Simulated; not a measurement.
# CH₈GeOSi: a spread of methods and bases

Aim: run CH₈GeOSi under a spread of inputs, and see what each costs and gives.

Program: an electronic-structure code, Gaussian basis. Level of theory: the settings change from run to run. These are calculated values, not measurements.

### Step 1. The molecule

The structure was relaxed beforehand with PBE0-D4 in a triple-zeta def2 set.

SMILES `C[SiH2][O][GeH3]`, 12 atoms, charge 0, spin multiplicity 1.

Atoms are counted from 1 here; the program's logs count them from 0.

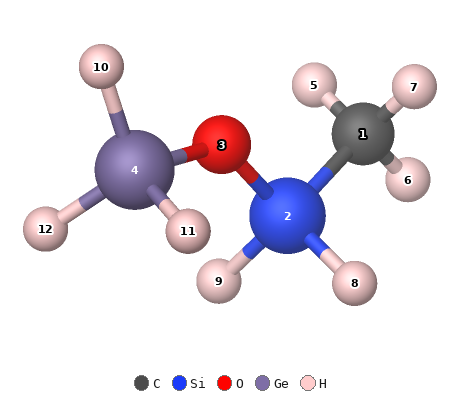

The geometry (carbon dark grey, silicon blue, oxygen red, germanium purple, hydrogen pink); atoms are numbered from 1 in the order of the file.

### Step 2. revPBE/def2-TZVPD

Set apart from the defaults: charge -1, multiplicity 2, D4 dispersion, the search for lower states set to full.

The input, in.yaml:

```yaml
crystal:
  periodic: [false, false, false]
  atoms:
    - {symbol: C, position_ang: [0.578903, 1.922496, -1.001949]}
    - {symbol: Si, position_ang: [0.789529, 0.344320, -0.045035]}
    - {symbol: O, position_ang: [-0.668411, -0.388969, 0.096322]}
    - {symbol: Ge, position_ang: [-1.218720, -1.893609, 0.857274]}
    - {symbol: H, position_ang: [0.183764, 1.721115, -2.000211]}
    - {symbol: H, position_ang: [1.539734, 2.432908, -1.110909]}
    - {symbol: H, position_ang: [-0.110550, 2.597587, -0.489968]}
    - {symbol: H, position_ang: [1.349616, 0.628405, 1.309360]}
    - {symbol: H, position_ang: [1.749438, -0.562194, -0.741921]}
    - {symbol: H, position_ang: [-2.727854, -1.958971, 0.596970]}
    - {symbol: H, position_ang: [-0.907494, -1.824855, 2.362105]}
    - {symbol: H, position_ang: [-0.480756, -3.073435, 0.201863]}
basis:
  gaussian: {orbitals: def2-TZVPD}
total_charge: -1
magnetization: {spin_polarized: true, initial_magnetization: 1}
hamiltonian: {xc: {name: revPBE}, dispersion: d4}
scf: {lower_state_search: full}
output: {forces: true}
```

On the command line:

```bash
dft run in.yaml --threads 4 --pin off --events-out ev --progress --plain --max-ram 10444MiB
```

Log, cut to the lines that bear on the results:

```text
Functional definition: revPBE
  name "revPBE"
  cite "Zhang & Yang, Phys. Rev. Lett. 80, 890 (1998) doi:10.1103/PhysRevLett.80.890"
  cite "Perdew, Burke & Ernzerhof, Phys. Rev. Lett. 77, 3865 (1996) doi:10.1103/PhysRevLett.77.3865"
[...]
1414 factors; their error is unknown
[...]
mean field -67605.55358913 eV, -2484.4582697103 hartree, gradient 4.7e-6 eV, S^2 0.750466; 18 other end points of the search recorded, 0 dependent functions left out
[...]
reference -67605.55366653 eV, -2484.4582725550 hartree; 35, 34 occupied and 211, 212 virtual orbitals, 1414 factors
Total energy: -67606.38646860 eV, -2484.4888774665 hartree
Atom 0 at     0.578903     1.922496    -1.001949 Å, force    -0.007166    -0.057263     0.031905 eV/Å
Atom 1 at     0.789529     0.344320    -0.045035 Å, force    -0.179218     0.010505    -0.040454 eV/Å
Atom 2 at    -0.668411    -0.388969     0.096322 Å, force     0.183382     1.333471    -0.732862 eV/Å
Atom 3 at    -1.218720    -1.893609     0.857274 Å, force    -0.496737    -1.349873     0.681585 eV/Å
Atom 4 at     0.183764     1.721115    -2.000211 Å, force    -0.102171    -0.049706    -0.250551 eV/Å
Atom 5 at     1.539734     2.432908    -1.110909 Å, force     0.471459     0.345929    -0.108876 eV/Å
Atom 6 at    -0.110550     2.597587    -0.489968 Å, force    -0.175607     0.169158     0.126879 eV/Å
Atom 7 at     1.349616     0.628405     1.309360 Å, force     0.213396     0.056794     0.180148 eV/Å
Atom 8 at     1.749438    -0.562194    -0.741921 Å, force     0.261823    -0.087850    -0.069504 eV/Å
Atom 9 at    -2.727854    -1.958971     0.596970 Å, force    -0.303952    -0.072162    -0.018167 eV/Å
Atom 10 at    -0.907494    -1.824855     2.362105 Å, force     0.030696    -0.041951     0.285990 eV/Å
Atom 11 at    -0.480756    -3.073435     0.201863 Å, force     0.104096    -0.257052    -0.086092 eV/Å
Dipole moment:    -0.112676    -0.094124     0.033271 e Å
```

It took 61 s on 4 threads of Arm Neoverse V2, shared host; peak memory 0.96 GiB.

Largest force 1.592 eV/Å, ⟨S²⟩ 0.750.

### Step 3. BLYP/def2-TZVP

Options: charge +1, multiplicity 2, restricted open-shell orbitals, atoms shaken by 0.08 Å, density fitting with cc-pVTZ-jkfit.

The input, in.yaml:

```yaml
crystal:
  periodic: [false, false, false]
  atoms:
    - {symbol: C, position_ang: [0.511025, 1.961604, -0.794172]}
    - {symbol: Si, position_ang: [0.645188, 0.313373, -0.144920]}
    - {symbol: O, position_ang: [-0.709130, -0.431815, 0.199761]}
    - {symbol: Ge, position_ang: [-1.305612, -2.005340, 0.786916]}
    - {symbol: H, position_ang: [0.149410, 1.833464, -2.001513]}
    - {symbol: H, position_ang: [1.601772, 2.455335, -0.978952]}
    - {symbol: H, position_ang: [-0.190447, 2.672735, -0.511870]}
    - {symbol: H, position_ang: [1.251239, 0.599858, 1.385824]}
    - {symbol: H, position_ang: [1.655876, -0.571256, -0.756499]}
    - {symbol: H, position_ang: [-2.653624, -1.919922, 0.552547]}
    - {symbol: H, position_ang: [-0.875900, -1.905400, 2.312821]}
    - {symbol: H, position_ang: [-0.639855, -3.165648, 0.172275]}
basis:
  gaussian: {orbitals: def2-TZVP, fitting: {mean_field: cc-pVTZ-jkfit}}
total_charge: 1
magnetization: {spin_polarized: false, initial_magnetization: 1}
hamiltonian: {xc: {name: BLYP}}
output: {forces: true}
```

The command is unchanged.

Log, cut to the lines that bear on the results:

```text
Functional definition: BLYP
  name "BLYP"
  cite "Becke, Phys. Rev. A 38, 3098 (1988) doi:10.1103/PhysRevA.38.3098"
  cite "Lee, Yang & Parr, Phys. Rev. B 37, 785 (1988) doi:10.1103/PhysRevB.37.785"
[...]
726 factors; integrals over basis functions are off by at most 6.9e-1 eV
[...]
mean field -67603.17564352 eV, -2484.3708818210 hartree, gradient 6.7e-5 eV, S^2 0.750000; 7 other end points of the search recorded, 0 dependent functions left out
[...]
reference -67603.17606611 eV, -2484.3708973511 hartree; 34, 33 occupied and 161, 162 virtual orbitals, 726 factors
Total energy: -67603.17606611 eV, -2484.3708973511 hartree
Atom 0 at     0.511025     1.961604    -0.794172 Å, force     2.642365     1.006951    -5.091796 eV/Å
Atom 1 at     0.645188     0.313373    -0.144920 Å, force     1.686421     0.162406     0.545174 eV/Å
Atom 2 at    -0.709130    -0.431815     0.199761 Å, force    -0.579779     0.368801    -0.020211 eV/Å
Atom 3 at    -1.305612    -2.005340     0.786916 Å, force     2.310687    -0.920795     2.361473 eV/Å
Atom 4 at     0.149410     1.833464    -2.001513 Å, force     0.820608    -0.182638     2.526916 eV/Å
Atom 5 at     1.601772     2.455335    -0.978952 Å, force    -2.263168    -0.971692     0.748167 eV/Å
Atom 6 at    -0.190447     2.672735    -0.511870 Å, force    -1.208215     1.405687     1.217539 eV/Å
Atom 7 at     1.251239     0.599858     1.385824 Å, force    -0.260856    -0.163671    -0.595157 eV/Å
Atom 8 at     1.655876    -0.571256    -0.756499 Å, force     0.189843    -0.111493    -0.034752 eV/Å
Atom 9 at    -2.653624    -1.919922     0.552547 Å, force    -3.972482     0.284742    -0.564231 eV/Å
Atom 10 at    -0.875900    -1.905400     2.312821 Å, force    -0.209236    -0.045303    -0.394333 eV/Å
Atom 11 at    -0.639855    -3.165648     0.172275 Å, force     0.843811    -0.832995    -0.698788 eV/Å
Dipole moment:     0.493836     0.521528    -0.206096 e Å
```

It took 8.5 s on 4 threads of Arm Neoverse V2, shared host; peak memory 0.39 GiB.

Largest force 5.824 eV/Å.

### Step 4. SVWN5/def2-mTZVP

The input, in.yaml:

```yaml
crystal:
  periodic: [false, false, false]
  atoms:
    - {symbol: C, position_ang: [0.578903, 1.922496, -1.001949]}
    - {symbol: Si, position_ang: [0.789529, 0.344320, -0.045035]}
    - {symbol: O, position_ang: [-0.668411, -0.388969, 0.096322]}
    - {symbol: Ge, position_ang: [-1.218720, -1.893609, 0.857274]}
    - {symbol: H, position_ang: [0.183764, 1.721115, -2.000211]}
    - {symbol: H, position_ang: [1.539734, 2.432908, -1.110909]}
    - {symbol: H, position_ang: [-0.110550, 2.597587, -0.489968]}
    - {symbol: H, position_ang: [1.349616, 0.628405, 1.309360]}
    - {symbol: H, position_ang: [1.749438, -0.562194, -0.741921]}
    - {symbol: H, position_ang: [-2.727854, -1.958971, 0.596970]}
    - {symbol: H, position_ang: [-0.907494, -1.824855, 2.362105]}
    - {symbol: H, position_ang: [-0.480756, -3.073435, 0.201863]}
basis:
  gaussian: {orbitals: def2-mTZVP}
hamiltonian: {xc: {name: SVWN5}}
output: {forces: true}
```

Same command.

Log, cut to the lines that bear on the results:

```text
Functional definition: SVWN5
  name "SVWN5"
  cite "Dirac, Proc. Camb. Phil. Soc. 26, 376 (1930) doi:10.1017/S0305004100016108"
  cite "Slater, Phys. Rev. 81, 385 (1951) doi:10.1103/PhysRev.81.385"
  cite "Vosko, Wilk & Nusair, Can. J. Phys. 58, 1200 (1980) doi:10.1139/p80-159"
[...]
1245 factors; their error is unknown
[...]
mean field -67469.67275094 eV, -2479.4647410104 hartree, gradient 1.6e-5 eV, S^2 0.000000; 0 other end points of the search recorded, 0 dependent functions left out
[...]
reference -67469.67279695 eV, -2479.4647427012 hartree; 34, 34 occupied and 91, 91 virtual orbitals, 1245 factors
Total energy: -67469.67279695 eV, -2479.4647427012 hartree
Atom 0 at     0.578903     1.922496    -1.001949 Å, force     0.018386    -0.395579     0.233076 eV/Å
Atom 1 at     0.789529     0.344320    -0.045035 Å, force     0.055053     0.207635    -0.109640 eV/Å
Atom 2 at    -0.668411    -0.388969     0.096322 Å, force    -0.317977    -0.077836    -0.016938 eV/Å
Atom 3 at    -1.218720    -1.893609     0.857274 Å, force     0.073192     0.067410    -0.024601 eV/Å
Atom 4 at     0.183764     1.721115    -2.000211 Å, force    -0.102452    -0.032090    -0.266223 eV/Å
Atom 5 at     1.539734     2.432908    -1.110909 Å, force     0.243833     0.148651    -0.038719 eV/Å
Atom 6 at    -0.110550     2.597587    -0.489968 Å, force    -0.177568     0.191446     0.119148 eV/Å
Atom 7 at     1.349616     0.628405     1.309360 Å, force     0.076505     0.045427     0.187766 eV/Å
Atom 8 at     1.749438    -0.562194    -0.741921 Å, force     0.132916    -0.122851    -0.102106 eV/Å
Atom 9 at    -2.727854    -1.958971     0.596970 Å, force    -0.068701     0.017752    -0.023744 eV/Å
Atom 10 at    -0.907494    -1.824855     2.362105 Å, force     0.020740     0.011942     0.084881 eV/Å
Atom 11 at    -0.480756    -3.073435     0.201863 Å, force     0.046074    -0.061908    -0.042901 eV/Å
Dipole moment:    -0.060770    -0.078526     0.032913 e Å
```

It took 0.9 s on 4 threads of Arm Neoverse V2, shared host.

Largest force 0.460 eV/Å, dipole 0.50 D.

### Step 5. revPBE0/def2-TZVPP

Set apart from the defaults: atoms shaken by 0.08 Å, D4 dispersion.

The input, in.yaml:

```yaml
crystal:
  periodic: [false, false, false]
  atoms:
    - {symbol: C, position_ang: [0.529338, 1.936541, -0.883097]}
    - {symbol: Si, position_ang: [0.780555, 0.246002, 0.060206]}
    - {symbol: O, position_ang: [-0.609531, -0.212077, 0.006659]}
    - {symbol: Ge, position_ang: [-1.289515, -1.800822, 0.754742]}
    - {symbol: H, position_ang: [0.093619, 1.736728, -2.116583]}
    - {symbol: H, position_ang: [1.527312, 2.404911, -1.080763]}
    - {symbol: H, position_ang: [-0.256300, 2.526698, -0.382249]}
    - {symbol: H, position_ang: [1.380003, 0.716658, 1.241336]}
    - {symbol: H, position_ang: [1.707200, -0.533281, -0.711261]}
    - {symbol: H, position_ang: [-2.682505, -1.773216, 0.497627]}
    - {symbol: H, position_ang: [-0.820264, -1.868276, 2.306589]}
    - {symbol: H, position_ang: [-0.566440, -2.916896, 0.231386]}
basis:
  gaussian: {orbitals: def2-TZVPP}
hamiltonian: {xc: {name: revPBE0}, dispersion: d4}
```

Same command.

Log, cut to the lines that bear on the results:

```text
Functional definition: revPBE0
  name "revPBE0"
  cite "Zhang & Yang, Phys. Rev. Lett. 80, 890 (1998) doi:10.1103/PhysRevLett.80.890"
  cite "Adamo & Barone, J. Chem. Phys. 110, 6158 (1999) doi:10.1063/1.478522"
  cite "Perdew, Burke & Ernzerhof, Phys. Rev. Lett. 77, 3865 (1996) doi:10.1103/PhysRevLett.77.3865"
[...]
1495 factors; their error is unknown
[...]
mean field -67604.51082190 eV, -2484.4199487217 hartree, gradient 2.5e-5 eV, S^2 0.000000; 0 other end points of the search recorded, 0 dependent functions left out
reference -67604.51086827 eV, -2484.4199504257 hartree; 34, 34 occupied and 230, 230 virtual orbitals, 1495 factors
Total energy: -67605.07964129 eV, -2484.4408524485 hartree
```

Wall time 3.1 s (4 threads of Arm Neoverse V2, shared host); peak memory 0.58 GiB.

### Step 6. wPBEh/cc-pVTZ

Options: atoms shaken by 0.03 Å, a point charge of 2.00 e beside it.

The input, in.yaml:

```yaml
crystal:
  periodic: [false, false, false]
  atoms:
    - {symbol: C, position_ang: [0.579541, 1.894107, -1.013476]}
    - {symbol: Si, position_ang: [0.839974, 0.337515, -0.000235]}
    - {symbol: O, position_ang: [-0.720984, -0.353717, 0.079236]}
    - {symbol: Ge, position_ang: [-1.248011, -1.873877, 0.855721]}
    - {symbol: H, position_ang: [0.207143, 1.702299, -1.979112]}
    - {symbol: H, position_ang: [1.540535, 2.459115, -1.087982]}
    - {symbol: H, position_ang: [-0.128587, 2.630413, -0.468178]}
    - {symbol: H, position_ang: [1.361439, 0.568488, 1.331785]}
    - {symbol: H, position_ang: [1.714436, -0.514839, -0.734754]}
    - {symbol: H, position_ang: [-2.770570, -1.970868, 0.576389]}
    - {symbol: H, position_ang: [-0.853638, -1.812245, 2.395042]}
    - {symbol: H, position_ang: [-0.489422, -3.045630, 0.239422]}
basis:
  gaussian: {orbitals: cc-pVTZ, point_charges: [{charge: 2.00, position_ang: [5.188, -0.452, 0.750]}]}
hamiltonian: {xc: {name: wPBEh}}
```

Launched as before.

Log, cut to the lines that bear on the results:

```text
Functional definition: wPBEh
  name "wPBEh"
  cite "Heyd, Scuseria & Ernzerhof, J. Chem. Phys. 118, 8207 (2003) doi:10.1063/1.1564060"
  cite "Krukau, Vydrov, Izmaylov & Scuseria, J. Chem. Phys. 125, 224106 (2006) doi:10.1063/1.2404663"
  cite "Heyd & Scuseria, J. Chem. Phys. 120, 7274 (2004) doi:10.1063/1.1668634"
  cite "Ernzerhof & Perdew, J. Chem. Phys. 109, 3313 (1998) doi:10.1063/1.476928"
  cite "Perdew, Burke & Ernzerhof, Phys. Rev. Lett. 77, 3865 (1996) doi:10.1103/PhysRevLett.77.3865"
  parent pbe
[...]
1518 factors; their error is unknown
136 factors; integrals over basis functions are off by at most 5.8e-7 eV
[...]
mean field -67601.16109680 eV, -2484.2968485947 hartree, gradient 3.0e-5 eV, S^2 0.000000; 0 other end points of the search recorded, 0 dependent functions left out
reference -67601.16114553 eV, -2484.2968503854 hartree; 34, 34 occupied and 215, 215 virtual orbitals, 1518 factors
Total energy: -67601.16114553 eV, -2484.2968503854 hartree
```

It took 3.7 s on 4 threads of Arm Neoverse V2, shared host; peak memory 0.59 GiB.

(Part 1 of 2 ends here.)
